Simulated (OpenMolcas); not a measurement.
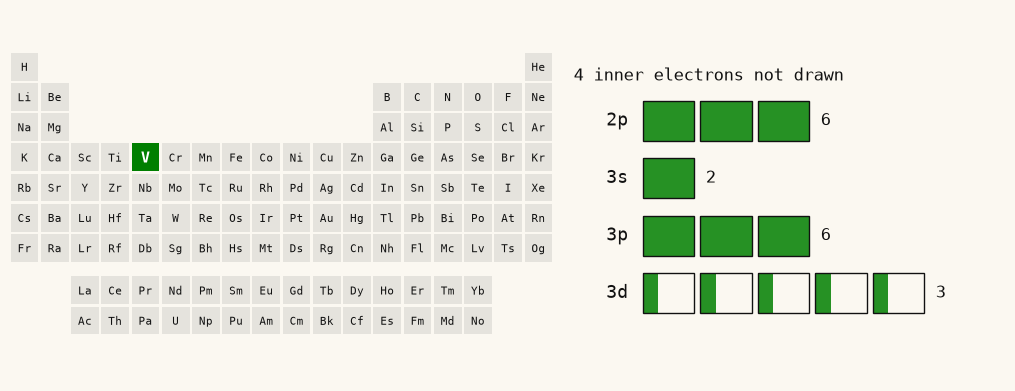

*Left, the place of vanadium in the periodic table; right, the outer shells of the leading configuration of the lowest level: a box for each of the 2l + 1 orbitals, shaded by the share of the shell that is filled, with the electron count at the right.*

Multiconfigurational calculation for V²⁺ (part 1 of 2)

System: V²⁺, among 4 point charges of −1.5 e at 2.1 Å, square (D4h), whose field is part of the energies.
Method: state-averaged CASSCF, active space 3 electrons in the shell 3d, basis ANO-RCC-VTZP, DKH2 scalar Hamiltonian, spin-orbit coupling by RASSI with atomic mean-field integrals (OpenMolcas).

Input file:
```
&GATEWAY
Coord
1

V 0.0 0.0 0.0
Basis=ANO-RCC-VTZP
Group=XYZ
NoMove
AngMom=0.0 0.0 0.0
AMFI
XField
2 Angstrom 0
2.100000 0.000000 0.000000 -1.500000
0.000000 2.100000 0.000000 -1.500000
&SEWARD
&RASSCF
FileOrb=start.orb
Symmetry=1
Spin=4
nActEl=3 0 0
Inactive=3 6
Ras2=5 0
CIRoot=10 10 1
SDav=10
CIMx=300
Iter=120 100
PrWF=0.3
OrbListing=Nothing
MaxOrb=0
>>> COPY $Project.JobIph JOB001
&RASSCF
FileOrb=start.orb
Symmetry=1
Spin=2
nActEl=3 0 0
Inactive=3 6
Ras2=5 0
CIRoot=40 40 1
SDav=40
CIMx=300
Iter=120 100
PrWF=0.3
OrbListing=Nothing
MaxOrb=0
>>> COPY $Project.JobIph JOB002
&RASSI
NrOfJobIphs=2 10 40
1 2 3 4 5 6 7 8 9 10
1 2 3 4 5 6 7 8 9 10 11 12 13 14 15 16 17 18 19 20 21 22 23 24 25 26 27
28 29 30 31 32 33 34 35 36 37 38 39 40
IphNames
JOB001
JOB002
EJob
SpinOrbit
DIPRint=1.0
SOCoupling=1000.0
Subsets=2
Property=9
'ANGMOM' 1 'ANGMOM' 2 'ANGMOM' 3 'MLTPL  1' 1 'MLTPL  1' 2 'MLTPL  1' 3
'AMFI' 1 'AMFI' 2 'AMFI' 3
SOProperty=3
'ANGMOM' 1 'ANGMOM' 2 'ANGMOM' 3
```

The file start.orb holds starting orbitals from an earlier step. A driver script formed the levels outside the program, from RASSI's spin-orbit matrix and the active-space energies, averaged over the components of each term or state.

Hardware: 1 thread of Arm Neoverse V1, 24 GiB of memory available, shared host.

Launched with:
```bash
OMP_NUM_THREADS=1 MOLCAS_MEM=1689 MOLCAS_PROJECT=a pymolcas a.inp > a.log  # once for each step of the input, in one work folder
```

Output (extracts):
```
--- SEWARD ---
Basis set label: V.ANO-RCC...6S5P3D2F1G.

      Electronic valence basis set:
      ------------------
      Associated Effective Charge  23.000000 au
      Associated Actual Charge     23.000000 au
      Nuclear Model: Point charge

      Shell  nPrim  nBasis  Cartesian Spherical Contaminant
         s      21       6        X
         p      15       5        X
         d      10       3                 X
         f       6       2                 X
         g       4       1                 X
                  Relativistic Douglas-Kroll-Hess integrals:
                    - DKH order of Hamiltonian: 2
                    - DKH order of Properties : 0
                  Atomic mean-field integrals
--- RASSCF ---
Wave function specifications:
      -----------------------------

      Number of closed shell electrons          18
      Number of electrons in active shells       3
      Max number of holes in RAS1 space          0
      Max nr of electrons in RAS3 space          0
      Number of inactive orbitals                9
      Number of active orbitals                  5
      Number of secondary orbitals              45
      Spin quantum number                      1.5
      State symmetry                             1
Orbital specifications:
      -----------------------

      Symmetry species                           1   2
                                                ag  au
      Frozen orbitals                            0   0
      Inactive orbitals                          3   6
      Active orbitals                            5   0
      RAS1 orbitals                              0   0
      RAS2 orbitals                              5   0
      RAS3 orbitals                              0   0
      Secondary orbitals                        22  23
      Deleted orbitals                           0   0
      Number of basis functions                 30  29
      Number of CSFs                            10
      Number of root(s) required                10
      Iter CI   SX   CI       RASSCF       Energy    max ROT     max BLB   max BLB  Level Ln srch  Step   QN
          iter iter root      energy       change     param      element    value   shift minimum  type update
 Nr of preliminary CI iterations:   1
        1   1   11    0  -950.38056771    0.00E+00   1.37E-01*   5  11 2 -1.37E-01*  0.59   0.00    SX    NO
        2   1   11    0  -950.43306326   -5.25E-02* -6.27E-02    6  12 2  7.31E-02*  0.68   0.00    SX    NO
        3   1   10    0  -950.44079630   -7.73E-03*  4.27E-02    6   9 1 -1.82E-02*  0.67   0.00    SX    NO
        4   1   10    0  -950.44306019   -2.26E-03* -3.22E-02    6   9 1 -1.33E-02*  0.67   0.00    SX    NO
        5   1    9    0  -950.44409293   -1.03E-03* -4.36E-02    6   9 1 -9.93E-03*  0.67   2.50    LS   YES
        6   1    9    0  -950.44496251   -8.70E-04* -3.68E-02    6  12 2 -7.66E-03*  0.67   1.92    LS   YES
        7   1    9    0  -950.44522147   -2.59E-04* -1.78E-02    6  12 2 -1.47E-02*  0.66   1.09    QN   YES
        8   1    9    0  -950.44547876   -2.57E-04* -1.27E-02    6  12 2 -4.22E-03*  0.66   1.74    LS   YES
        9   1    9    0  -950.44553476   -5.60E-05* -7.28E-03    5  11 2  4.37E-03*  0.66   1.03    QN   YES
       10   1    8    0  -950.44560636   -7.16E-05* -2.97E-03    6  10 1 -1.31E-03*  0.66   1.41    LS   YES
       11   1    8    0  -950.44561305   -6.70E-06*  4.75E-03    6  10 1 -1.19E-03*  0.66   1.01    QN   YES
       12   1    8    0  -950.44562372   -1.07E-05*  7.02E-03    6  10 1 -8.22E-04*  0.66   2.50    LS   YES
       13   1    8    0  -950.44563211   -8.38E-06* -4.56E-03    6   9 2 -5.46E-04*  0.66   1.45    QN   YES
       14   1    7    0  -950.44563500   -2.89E-06*  1.17E-03    6   9 2 -2.90E-04*  0.66   1.28    QN   YES
       15   1    6    0  -950.44563537   -3.70E-07* -1.38E-04    8  16 1 -8.27E-05   0.66   1.23    QN   YES
       16   1    6    0  -950.44563540   -3.25E-08*  3.74E-05    8  16 1 -2.09E-05   0.66   1.16    QN   YES
       17   1    5    0  -950.44563540   -1.76E-09   7.61E-06    6   9 2  5.99E-06   0.66   1.19    QN   YES
      Convergence after 17 iterations
       18   1    5    0  -950.44563540   -1.25E-10   7.61E-06    6   9 2  1.78E-06   0.66   1.19    QN   YES
      Natural orbitals and occupation numbers for root  1
      sym 1:   0.134829   0.865171   1.000000   0.865171   0.134829
      Natural orbitals and occupation numbers for root  2
      sym 1:   0.832501   0.167499   0.167499   0.832501   1.000000
      Natural orbitals and occupation numbers for root  3
      sym 1:   1.000000   0.832501   0.832501   0.167499   0.167499
::    RASSCF root number  1 Total energy:   -950.48977533
::    RASSCF root number  2 Total energy:   -950.48883990
::    RASSCF root number  3 Total energy:   -950.48883990
::    RASSCF root number  4 Total energy:   -950.46999332
::    RASSCF root number  5 Total energy:   -950.46424346
::    RASSCF root number  6 Total energy:   -950.46424346
::    RASSCF root number  7 Total energy:   -950.44997679
::    RASSCF root number  8 Total energy:   -950.41103397
::    RASSCF root number  9 Total energy:   -950.36470395
::    RASSCF root number 10 Total energy:   -950.36470395
--- RASSCF ---
Wave function specifications:
      -----------------------------

      Number of closed shell electrons          18
      Number of electrons in active shells       3
      Max number of holes in RAS1 space          0
      Max nr of electrons in RAS3 space          0
      Number of inactive orbitals                9
      Number of active orbitals                  5
      Number of secondary orbitals              45
      Spin quantum number                      0.5
      State symmetry                             1
Orbital specifications:
      -----------------------

      Symmetry species                           1   2
                                                ag  au
      Frozen orbitals                            0   0
      Inactive orbitals                          3   6
      Active orbitals                            5   0
      RAS1 orbitals                              0   0
      RAS2 orbitals                              5   0
      RAS3 orbitals                              0   0
      Secondary orbitals                        22  23
      Deleted orbitals                           0   0
      Number of basis functions                 30  29
      Number of CSFs                            40
      Number of root(s) required                40
      Iter CI   SX   CI       RASSCF       Energy    max ROT     max BLB   max BLB  Level Ln srch  Step   QN
          iter iter root      energy       change     param      element    value   shift minimum  type update
 Nr of preliminary CI iterations:   1
        1   1   10    0  -950.35243879    0.00E+00   1.62E-02    7  15 1 -1.08E-02*  0.63   0.00    SX    NO
        2   1   10    0  -950.35347225   -1.03E-03*  4.93E-03    4  12 2 -1.07E-02*  0.62   0.00    SX    NO
        3   1    9    0  -950.35366886   -1.97E-04*  3.92E-03    4  12 2 -2.44E-03*  0.61   0.00    SX    NO
        4   1    9    0  -950.35372260   -5.37E-05*  3.11E-03    4  12 2 -1.92E-03*  0.61   0.00    SX    NO
        5   1    8    0  -950.35374327   -2.07E-05*  4.58E-03    4  12 2 -8.59E-04*  0.61   2.50    LS   YES
        6   1    8    0  -950.35375896   -1.57E-05* -3.86E-03    6  11 2  7.33E-04*  0.61   1.39    QN   YES
        7   1    8    0  -950.35376586   -6.89E-06* -3.77E-03    7  15 1  4.14E-04*  0.61   1.77    QN   YES
        8   1    7    0  -950.35376997   -4.11E-06*  5.76E-04    4  12 2  2.36E-04*  0.61   1.26    QN   YES
        9   1    7    0  -950.35377048   -5.10E-07* -1.46E-04    7  15 1  5.58E-05   0.61   1.18    QN   YES
       10   1    5    0  -950.35377050   -2.93E-08* -3.40E-05    6  16 1  1.09E-05   0.61   1.10    QN   YES
       11   1    5    0  -950.35377051   -1.07E-09  -6.39E-06    4  12 2 -4.21E-06   0.61   1.26    QN   YES
      Convergence after 11 iterations
       12   1    5    0  -950.35377051   -1.19E-10  -6.39E-06    4  15 2 -7.87E-07   0.61   1.26    QN   YES
      Natural orbitals and occupation numbers for root  1
      sym 1:   0.064235   0.945874   0.964153   0.945874   0.079863
      Natural orbitals and occupation numbers for root  2
      sym 1:   0.038956   0.261937   1.515503   0.740382   0.443222
      Natural orbitals and occupation numbers for root  3
      sym 1:   0.038956   0.740382   1.515503   0.261937   0.443222
::    RASSCF root number  1 Total energy:   -950.43388062
::    RASSCF root number  2 Total energy:   -950.43326543
::    RASSCF root number  3 Total energy:   -950.43326543
::    RASSCF root number  4 Total energy:   -950.43183431
::    RASSCF root number  5 Total energy:   -950.42181494
::    RASSCF root number  6 Total energy:   -950.41983139
::    RASSCF root number  7 Total energy:   -950.41983139
::    RASSCF root number  8 Total energy:   -950.41663475
::    RASSCF root number  9 Total energy:   -950.41649575
::    RASSCF root number 10 Total energy:   -950.41270573
::    RASSCF root number 11 Total energy:   -950.41270573
::    RASSCF root number 12 Total energy:   -950.41174998
::    RASSCF root number 13 Total energy:   -950.40778332
::    RASSCF root number 14 Total energy:   -950.40778332
::    RASSCF root number 15 Total energy:   -950.39423775
::    RASSCF root number 16 Total energy:   -950.39401016
::    RASSCF root number 17 Total energy:   -950.38800205
::    RASSCF root number 18 Total energy:   -950.38197760
::    RASSCF root number 19 Total energy:   -950.38197760
::    RASSCF root number 20 Total energy:   -950.37081706
::    RASSCF root number 21 Total energy:   -950.37081706
::    RASSCF root number 22 Total energy:   -950.37063846
::    RASSCF root number 23 Total energy:   -950.36913440
::    RASSCF root number 24 Total energy:   -950.36396488
::    RASSCF root number 25 Total energy:   -950.35541018
::    RASSCF root number 26 Total energy:   -950.34613848
::    RASSCF root number 27 Total energy:   -950.32763563
::    RASSCF root number 28 Total energy:   -950.32763563
::    RASSCF root number 29 Total energy:   -950.31987003
::    RASSCF root number 30 Total energy:   -950.31724263
```

(Continued in part 2.) Outcome of the run: converged.

Cost: the OpenMolcas run behind this needed 13 s of wall time on one thread of Arm Neoverse V1. The machine was shared with other jobs, which can slow a run.
